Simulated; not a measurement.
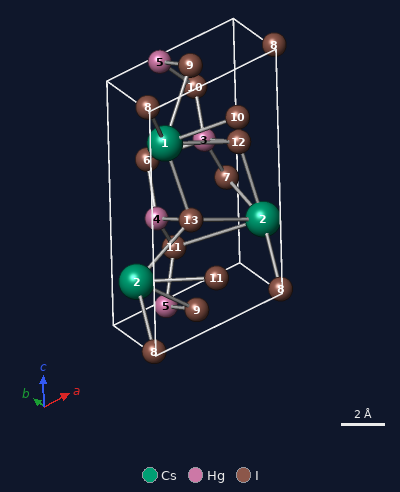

*The structure as given in the input (ball-and-stick view of the cell of the calculation, seen slightly off an axis; atoms are numbered from 1 in the order of the input).*

## Single-point calculation of Cs$_{2}$Hg$_{3}$I$_{8}$

The run: single-point calculation of Cs$_{2}$Hg$_{3}$I$_{8}$ (13 atoms in the cell). Method and program: DFT PBE, scalar-relativistic, plane waves, PAW, no spin polarisation.

The structure derives from an entry of the Crystallography Open Database. Figures and captions count atoms from 1; the log counts them from 0 in places.

**Input**
```yaml
crystal:
  lattice:
    - [-7.4415, 0.0, 0.0]
    - [-2.3773307877, 0.0, 7.2950043924]
    - [-3.72075, 10.83145, 0.0]
  atoms:
    - { symbol: Cs, position: [0.25418, 0.4293, 0.75124] }
    - { symbol: Cs, position: [0.00542, 0.4293, 0.24876] }
    - { symbol: Hg, position: [0.68094, 0.7919, 0.61132] }
    - { symbol: Hg, position: [0.29226, 0.7919, 0.38868] }
    - { symbol: Hg, position: [0.3733, 0.867, 0.0] }
    - { symbol: I, position: [0.27899, 0.9367, 0.61502] }
    - { symbol: I, position: [0.89401, 0.9367, 0.38498] }
    - { symbol: I, position: [0.0202, 0.1, 0.0] }
    - { symbol: I, position: [0.4933, 0.5029, 0.0] }
    - { symbol: I, position: [0.68295, 0.988, 0.8037] }
    - { symbol: I, position: [0.48665, 0.988, 0.1963] }
    - { symbol: I, position: [0.83121, 0.4295, 0.61018] }
    - { symbol: I, position: [0.44139, 0.4295, 0.38982] }
basis:
  ecutwfc: 420
  fft_grid_basis: typed
kpoints:
  mp_grid: { grid: [4, 4, 4] }
hamiltonian:
  xc: pbe
  pseudopotentials: { kind: paw }
scf:
  occupations: { method: gaussian, width: 0.05 }
output:
  forces: true
  stress: true
  eigenvalues: true
  bader: true
  write_density: true
  volumetric_format: npy
  elf: true
```

Run as:
```bash
dft run input.yaml --threads 4 --pin off --max-ram 8192MiB --backend cpu --events-out ev --progress --plain --runs-dir out
```

**What the program printed**
```
Engine: dft, aarch64-unknown-linux-gnu
Pseudopotentials: kind: paw
Pseudopotential: Cs, paw, valence charge 9, recommended cutoff 420 eV (normal), Cs.paw
Pseudopotential: Hg, paw, valence charge 20, recommended cutoff 420 eV (normal), Hg.paw
Pseudopotential: I, paw, valence charge 17, recommended cutoff 420 eV (normal), I.paw
Functional definition: PBE
  parameter kappa = 0.804
  parameter beta = 0.06672455060314922
  exchange = pbe_x(kappa = kappa, mu = beta*pi^2/3)
  correlation = pbe_c(beta = beta)
Crystal: 13 atoms, lattice volume = 587.994 Å³
Basis set: ecut = 420 eV, 11497 PW (Γ), exchange–correlation on 100×108×160 points (8 copies of the dense FFT grid, shifted against one another)
Bands: 129, of which v1, the nominal top of the filled ones, is band 107 counted from 1 (106 counted from 0)
Symmetry: 2 space group operations
Space group: Cm (ITA 8), of the structure as read, at distance tolerance 8.4e-5 Å
k-points: 24 of 64 (time reversal used)
Non-local potential: Cs, projectors of the file, l = 0: 3, l = 1: 2, l = 2: 2, l = 3: 2
Non-local potential: Hg, projectors of the file, l = 0: 3, l = 1: 2, l = 2: 2, l = 3: 1
Non-local potential: I, projectors of the file, l = 0: 2, l = 1: 2, l = 2: 2, l = 3: 2
PAW form: soft (Blöchl's): semilocal exchange-correlation on the pseudo side does not see the compensation charge
PAW one-centre angular grid: Cs, 194 points (default); XC on 64 Gauss nodes
PAW one-centre angular grid: Hg, 590 points (default); XC on 64 Gauss nodes
PAW one-centre angular grid: I, 590 points (default); XC on 64 Gauss nodes
Initial density: superposition of atomic densities (neutral atoms: chi_scale 0, normalization atom), corrected by the library's trained network
Initial wavefunctions: pseudopotential atomic-orbital guess
Functional: x = pbe(κ = 0.804, μ = 0.2195149727645171), c = pbe(β = 0.06672455060314922)
SCF iter   1: F=—  HF=-112894.224583 eV  |F-HF|=—  |Δ(HF+E_count)|=         —  Δρ=8.38e-4  dr2=1.21e-2  ethr=1.77e-3  ⟨swp⟩=7.2  Hψ=12972  notcnv=0  defer=270
preconditioner: auto → Resta (q_TF=auto, 2.305 Å⁻¹)  ε∞=3.3  [insulator: Δε(μ)=1.845 eV  Ē_g=10.459 eV  σ=0.050 eV  W_gap=1.00  n_scr=122 (ndim 8)  ℏωp=15.8 eV  f_vac=0.174  D(μ)=0.00/eV (n_scr^D=0)  ε∞_Penn≈3.3]
SCF iter   2: F=—  HF=-112894.229620 eV  |F-HF|=—  |Δ(HF+E_count)|=   5.04e-3  Δρ=4.29e-4  dr2=2.00e-3  ethr=5.67e-6  ⟨swp⟩=3.2  Hψ=5826  notcnv=0  defer=341
SCF iter   3: F=—  HF=-112894.230034 eV  |F-HF|=—  |Δ(HF+E_count)|=   4.14e-4  Δρ=2.21e-4  dr2=4.85e-4  ethr=9.33e-7  ⟨swp⟩=2.0  Hψ=3253  notcnv=0  defer=341
SCF iter   4: F=—  HF=-112894.230350 eV  |F-HF|=—  |Δ(HF+E_count)|=   3.16e-4  Δρ=5.69e-5  dr2=3.09e-5  ethr=2.27e-7  ⟨swp⟩=2.0  Hψ=3992  notcnv=0  defer=341
SCF iter   5: F=—  HF=-112894.229952 eV  |F-HF|=—  |Δ(HF+E_count)|=   3.99e-4  Δρ=2.38e-5  dr2=5.48e-6  ethr=1.44e-8  ⟨swp⟩=2.0  Hψ=4520  notcnv=0  defer=341
SCF iter   6: F=—  HF=-112894.229953 eV  |F-HF|=—  |Δ(HF+E_count)|=   1.73e-6  Δρ=6.19e-6  dr2=3.07e-7  ethr=2.56e-9  ⟨swp⟩=2.0  Hψ=4520  notcnv=0  defer=341
SCF iter   7: F=-112894.229954 eV  HF=-112894.229954 eV  |F-HF|=2.97e-8  |Δ(HF+E_count)|=   4.02e-7  Δρ=1.78e-6  dr2=2.77e-8  ethr=4.67e-11  ⟨swp⟩=15.9  Hψ=18118  notcnv=0
SCF 1 converged in 7 iterations: F = -112894.229954 eV  dr2 = 2.77e-8
  greatest PAW one-centre occupation: 1.000 electrons in one spin orbital (limit 2), on the Hg atom at site 4 (counted from 0), in its partial waves of l = 0
```

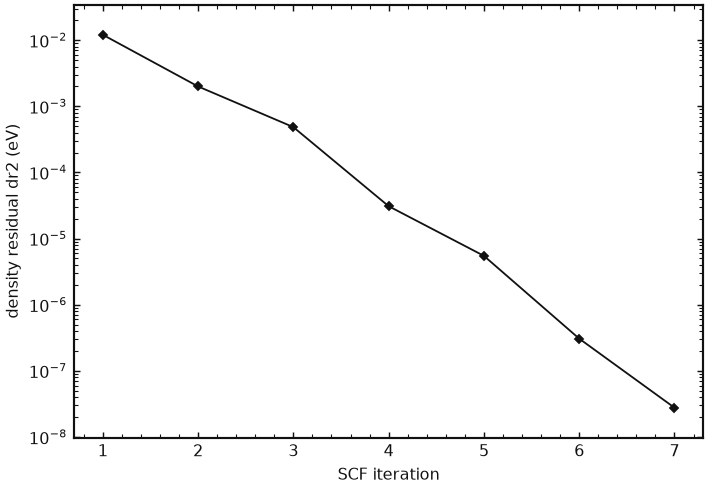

*Convergence of the self-consistent field: density residual dr2 against the SCF iteration.*

The residual falls at every step.

```
SCF converged after 7 iterations
Free energy (F): -112894.229954 eV
Harris-Foulkes:  -112894.229954 eV  (|F-HF|=2.97e-8)
Internal energy: -112894.229954 eV  (E = F + TS)
E sigma→0 (E₀):  -112894.229954 eV
Fermi energy:    5.259009 eV
--- Per-component energies (eV) ---
  E_band       = -4984.049116
  E_kinetic    = 3605.777071
  E_local      = -32714.019142  (includes V_loc(G=0)·N_el)
  E_nonlocal   = -446.516931
  E_hartree    = 15666.151523
  E_xc         = -2033.049788
  E_vxc        = -2066.489786  (∫ρ·V_xc dr)
  E_paw        = -78496.182192  (= ΣΔE_a)
  E_vpaw       = -4695.107218  (= ΣTr[D̂ρ^β])
  E_aug_tail   = 0.002726  (compensation charges beyond the density's cutoff)
  E_ewald      = -18476.393220
  E_smearing   = -0.000000  (= −TS)
  E_closure    = -0.000000  (closes the sum)
  Σ components = -112894.229954   (vs F -112894.229954, Δ=0.00e0)
--- Forces (eV/Å), atoms counted from 1 ---
  atom   1  Cs     0.00475720    -0.01238114     0.00202185
  atom   2  Cs     0.00475720     0.01238114     0.00202185
  atom   3  Hg    -0.00986195     0.01485164     0.38576830
  atom   4  Hg    -0.00986195    -0.01485164     0.38576830
  atom   5  Hg    -0.17870732     0.00000000     0.25542156
  atom   6  I      0.17614425     0.20822180     0.17264282
  atom   7  I      0.17614425    -0.20822180     0.17264282
  atom   8  I      0.31442275     0.00000000     0.39529572
  atom   9  I      0.06290000    -0.00000000    -0.67078442
  atom  10  I     -0.21225827     0.08632700     0.13387302
  atom  11  I     -0.21225827    -0.08632700     0.13387302
  atom  12  I     -0.05808817    -0.00490051    -0.68423699
  atom  13  I     -0.05808817     0.00490051    -0.68423699
  max |Σ_I F_I| component: 7.09e-5 eV/Å
--- Stress (GPa, compression-positive) ---
        1.435557       0.000000       0.152497
        0.000000       1.540766       0.000000
        0.152497       0.000000       2.517458
  P = ⅓ Tr σ = 1.8313 GPa (18.313 kbar)
--- Band table (eV; the first three rows and the last of 24) ---
  k-point 0: bands = ["-109.5545", "-109.5545", "-109.4354", "-58.0558", "-58.0558", "-58.0176", "-58.0175", "-58.0144", "-58.0144", "-57.9566", "-57.8874", "-57.8821", "-39.7587", "-39.7586", "-39.7561", "-39.7560", "-39.6733", "-39.6732", "-39.6370", "-39.6370", "-39.6204", "-39.6203", "-39.6072", "-39.6072", "-39.5986", "-39.5984", "-39.5221", "-39.5220", "-39.4714", "-39.4714", "-39.4586", "-39.4585", "-39.4332", "-39.4331", "-39.3791", "-39.3742", "-39.3742", "-39.3689", "-39.3689", "-39.3422", "-39.3233", "-39.3138", "-39.2849", "-39.2819", "-39.2104", "-39.2104", "-39.2101", "-39.2099", "-39.1602", "-39.1594", "-39.1271", "-39.1263", "-16.1547", "-16.1527", "-7.6292", "-7.3567", "-7.2973", "-7.2158", "-7.0987", "-7.0363", "-6.9962", "-6.8699", "-3.0283", "-3.0247", "-3.0036", "-2.9964", "-2.9833", "-2.9811", "-1.8654", "-1.8167", "-1.7809", "-1.7424", "-1.7267", "-1.6509", "-1.6182", "-1.6121", "-1.5887", "-1.5342", "-1.4881", "-1.4716", "-1.4333", "-1.4175", "-1.3323", "-0.1663", "0.1334", "0.2443", "2.1247", "2.1730", "2.3482", "2.4530", "2.5926", "2.7063", "2.8493", "2.8996", "3.0572", "3.2184", "3.2620", "3.3530", "3.5328", "3.6205", "3.7682", "3.8703", "3.9529", "3.9771", "4.0975", "4.3100", "4.3418", "6.1762", "7.0455", "7.2867", "8.5975", "8.8694", "9.3328", "9.4908", "9.6916", "9.9397", "10.1187", "10.1254", "10.2741", "10.3191", "10.6558", "10.7343", "10.9747", "11.0297", "11.1381", "11.1567", "11.1830", "11.3565", "11.5397"]
  k-point 1: bands = ["-109.5545", "-109.5545", "-109.4354", "-58.0558", "-58.0558", "-58.0176", "-58.0175", "-58.0144", "-58.0144", "-57.9566", "-57.8874", "-57.8821", "-39.7587", "-39.7586", "-39.7561", "-39.7560", "-39.6733", "-39.6732", "-39.6370", "-39.6370", "-39.6204", "-39.6203", "-39.6072", "-39.6072", "-39.5986", "-39.5984", "-39.5221", "-39.5220", "-39.4714", "-39.4714", "-39.4586", "-39.4585", "-39.4332", "-39.4331", "-39.3791", "-39.3742", "-39.3742", "-39.3689", "-39.3689", "-39.3422", "-39.3233", "-39.3138", "-39.2849", "-39.2819", "-39.2104", "-39.2104", "-39.2101", "-39.2099", "-39.1602", "-39.1594", "-39.1271", "-39.1263", "-16.1545", "-16.1529", "-7.6160", "-7.4011", "-7.2933", "-7.1851", "-7.0903", "-7.0400", "-7.0049", "-6.8691", "-3.0289", "-3.0251", "-3.0069", "-2.9992", "-2.9890", "-2.9694", "-1.8663", "-1.8421", "-1.7483", "-1.7413", "-1.7255", "-1.6558", "-1.6217", "-1.6152", "-1.5825", "-1.5494", "-1.5005", "-1.4682", "-1.4392", "-1.3830", "-1.3309", "-0.1833", "0.1563", "0.2323", "2.0433", "2.1899", "2.2533", "2.4773", "2.5793", "2.7921", "2.9234", "2.9555", "3.0870", "3.1658", "3.2162", "3.4740", "3.5226", "3.7036", "3.7688", "3.8396", "3.9575", "3.9928", "4.0813", "4.1371", "4.2891", "6.3374", "6.9112", "7.3230", "8.6904", "8.7202", "9.4195", "9.4969", "9.6023", "9.7978", "10.0118", "10.1933", "10.2372", "10.4558", "10.6427", "10.8261", "10.9273", "10.9881", "11.1207", "11.1991", "11.2831", "11.3115", "11.6207"]
  k-point 2: bands = ["-109.5545", "-109.5545", "-109.4354", "-58.0558", "-58.0558", "-58.0176", "-58.0175", "-58.0144", "-58.0144", "-57.9566", "-57.8874", "-57.8821", "-39.7587", "-39.7586", "-39.7561", "-39.7560", "-39.6733", "-39.6732", "-39.6370", "-39.6370", "-39.6204", "-39.6203", "-39.6072", "-39.6072", "-39.5986", "-39.5984", "-39.5221", "-39.5220", "-39.4714", "-39.4714", "-39.4586", "-39.4585", "-39.4332", "-39.4331", "-39.3791", "-39.3742", "-39.3742", "-39.3689", "-39.3689", "-39.3422", "-39.3233", "-39.3138", "-39.2849", "-39.2819", "-39.2104", "-39.2104", "-39.2101", "-39.2099", "-39.1602", "-39.1594", "-39.1271", "-39.1263", "-16.1542", "-16.1532", "-7.5992", "-7.4388", "-7.2927", "-7.1622", "-7.0723", "-7.0512", "-7.0146", "-6.8683", "-3.0284", "-3.0275", "-3.0111", "-2.9963", "-2.9930", "-2.9636", "-1.8669", "-1.8567", "-1.7436", "-1.7261", "-1.7139", "-1.6687", "-1.6299", "-1.6161", "-1.5753", "-1.5582", "-1.5097", "-1.4556", "-1.4541", "-1.3521", "-1.3334", "-0.1992", "0.1895", "0.2091", "2.0049", "2.1038", "2.3037", "2.3593", "2.7095", "2.8529", "2.9306", "2.9490", "3.0578", "3.2825", "3.3267", "3.4953", "3.5491", "3.5636", "3.7524", "3.8576", "3.9256", "3.9943", "4.0601", "4.1554", "4.1765", "6.5011", "6.7815", "7.3325", "8.6103", "8.8062", "9.3641", "9.5097", "9.5776", "9.6967", "10.0701", "10.1745", "10.1903", "10.4001", "10.7299", "10.9086", "10.9181", "11.0349", "11.0495", "11.1520", "11.2331", "11.5718", "11.6783"]
  k-point 23: bands = ["-109.5545", "-109.5545", "-109.4354", "-58.0558", "-58.0558", "-58.0175", "-58.0175", "-58.0144", "-58.0144", "-57.9566", "-57.8873", "-57.8821", "-39.7587", "-39.7587", "-39.7560", "-39.7560", "-39.6732", "-39.6732", "-39.6370", "-39.6370", "-39.6203", "-39.6203", "-39.6072", "-39.6072", "-39.5986", "-39.5984", "-39.5221", "-39.5220", "-39.4714", "-39.4714", "-39.4586", "-39.4585", "-39.4332", "-39.4332", "-39.3791", "-39.3742", "-39.3742", "-39.3689", "-39.3689", "-39.3422", "-39.3233", "-39.3138", "-39.2849", "-39.2819", "-39.2104", "-39.2104", "-39.2100", "-39.2100", "-39.1602", "-39.1594", "-39.1271", "-39.1263", "-16.1543", "-16.1528", "-7.4543", "-7.4433", "-7.2883", "-7.1927", "-7.1358", "-7.0842", "-7.0677", "-6.8790", "-3.0293", "-3.0057", "-2.9976", "-2.9940", "-2.9541", "-2.9498", "-1.8395", "-1.8329", "-1.7565", "-1.7454", "-1.7303", "-1.6619", "-1.6593", "-1.6126", "-1.6091", "-1.5746", "-1.5232", "-1.5169", "-1.4732", "-1.3781", "-1.3394", "-0.0637", "0.0895", "0.3888", "1.9994", "2.1574", "2.5115", "2.5963", "2.7706", "2.8515", "2.9120", "2.9768", "3.1079", "3.1571", "3.4074", "3.4377", "3.5698", "3.6895", "3.6948", "3.7917", "3.8428", "3.9022", "3.9516", "4.0031", "4.0614", "6.4743", "6.8643", "7.2163", "8.7822", "8.8823", "9.2154", "9.4455", "9.6161", "9.6954", "9.7795", "9.9870", "10.0163", "10.1089", "10.4397", "10.7253", "10.7588", "10.9066", "10.9875", "11.0237", "11.2153", "11.2382", "11.4643"]
--- Bader charges: 13 sites ---
  site symbol  charge [e]  shift [e]
     0     Cs      0.8306     0.0000
     1     Cs      0.8306     0.0000
     2     Hg      0.3366     0.0009
     3     Hg      0.3366     0.0009
     4     Hg      0.3357     0.0014
     5      I     -0.3028     0.0000
     6      I     -0.3029     0.0000
     7      I     -0.3730     0.0006
     8      I     -0.3725     0.0008
     9      I     -0.2930     0.0001
    10      I     -0.2930     0.0001
    11      I     -0.3664     0.0008
    12      I     -0.3664     0.0008
  estimated error of the sums over rays = 3.8e-4 e
```

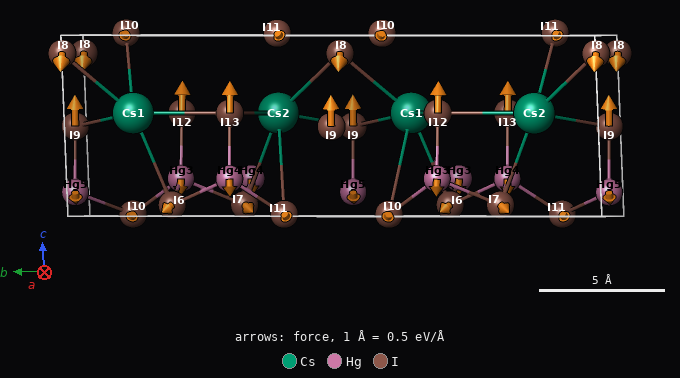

*Forces on the atoms as orange arrows (ball-and-stick view of the cell 2 times as large as that of the calculation, set on its symmetry axes, seen at an oblique angle; atoms are numbered from 1 in the order of the input); the smallest are left out.*

The largest act on I12, I13 (0.69 eV/Å); I9 (0.67 eV/Å); I8 (0.51 eV/Å); Hg3, Hg4 (0.39 eV/Å), among others. The geometry is not a stationary point of this energy.

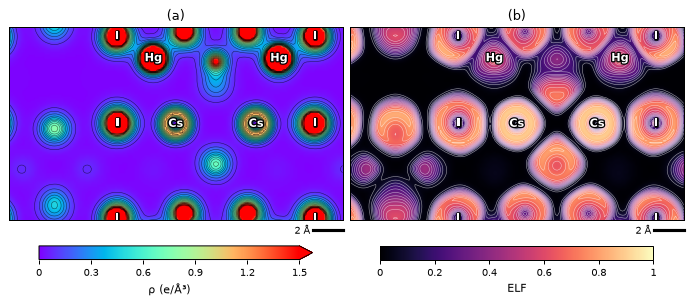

*(a) valence pseudo-density; (b) electron localisation function on the (101) plane of the conventional cell.*

Hg–I (2.88 Å): ρ is about 0.33 e/Å³ halfway; the ELF peaks at about 0.65 in the valence shell of I, 1.1 Å from its nucleus, and drops to about 0.20 between the two atoms. The density dies away to nearly zero in the voids. The strong features right at Cs and Hg lie inside the PAW spheres (semicore, d or f shells) and say nothing about bonding. The fields are those of the smooth PAW valence density.

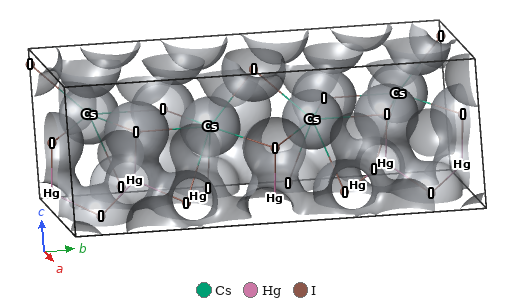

*Isosurface of the valence pseudo-density at 0.1 e/Å³ (grey), seen slightly off an axis. Sticks mark near contacts. The outline is the cell set on symmetry axes.*

At this value the density is joined into sheets; it holds about 95 % of the electrons treated as valence (semicore included). It is pinched off along the Cs–I (3.92 Å) contacts. On the grid the lowest density along these lines, outside the cores, is 0.49 e/Å³ (Hg–I, 2.66 Å), 0.06 e/Å³ (Cs–I, 3.92 Å), 0.39 e/Å³ (Hg–I, 2.80 Å) and 0.36 e/Å³ (Hg–I, 2.84 Å).

**Summary**

| quantity | value |
| --- | --- |
| outcome | converged |
| space group (tolerance 0.01 Å) | Cm (8) |
| electrons treated | 214 |
| free energy | −112894.2300 eV |
| Fermi energy | 5.259 eV |
| gap on the k-point mesh | 1.83 eV |
| pressure | 1.83 GPa |
| largest force (length of the vector) | 0.687 eV/Å |
| hardware | 4 threads of Arm Neoverse N1, 98 GiB of memory available, shared host |
| wall time | 2.6 min (CPU time 10 min) |
| peak memory | 2.5 GiB |

Spin–orbit coupling is left out, which matters for Hg.
